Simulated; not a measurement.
# Unstable phonons of Na

Na (space group Pm3̄m, No. 221), a = 3.293 Å. The plot shows phonons computed with LDA from force constants that density-functional perturbation theory gave on 4 × 4 × 4 wavevectors, at the computed lattice constants.

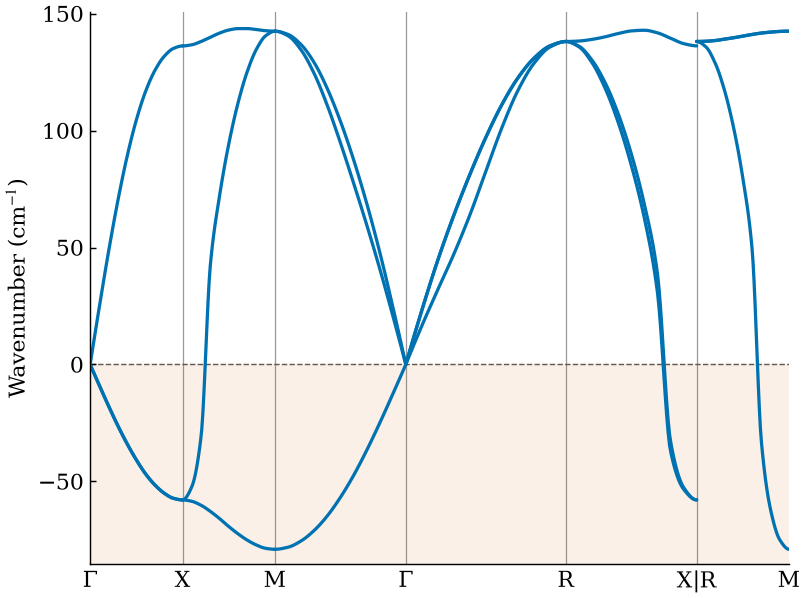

What lies below zero in the plot are imaginary frequencies. Two branches dip below zero; the softest mode has 79.0i cm⁻¹, at M. A static lattice of this kind isn't a minimum of the energy with LDA: displacing the atoms along the softest mode lowers it. Interpolated over the whole Brillouin zone, roughly 23 % of the modes are imaginary. Whether the structure survives at higher temperature isn't settled by this: that takes anharmonic calculations.

This is not the usual form of Na, which has the space group Im3̄m.

The run (DFPT phonons, LDA, Na, 1 atom, k-mesh 12×12×12, cutoff 420 eV, q-mesh 4×4×4) took 40 s on 4 threads of Arm Neoverse V1, shared host.
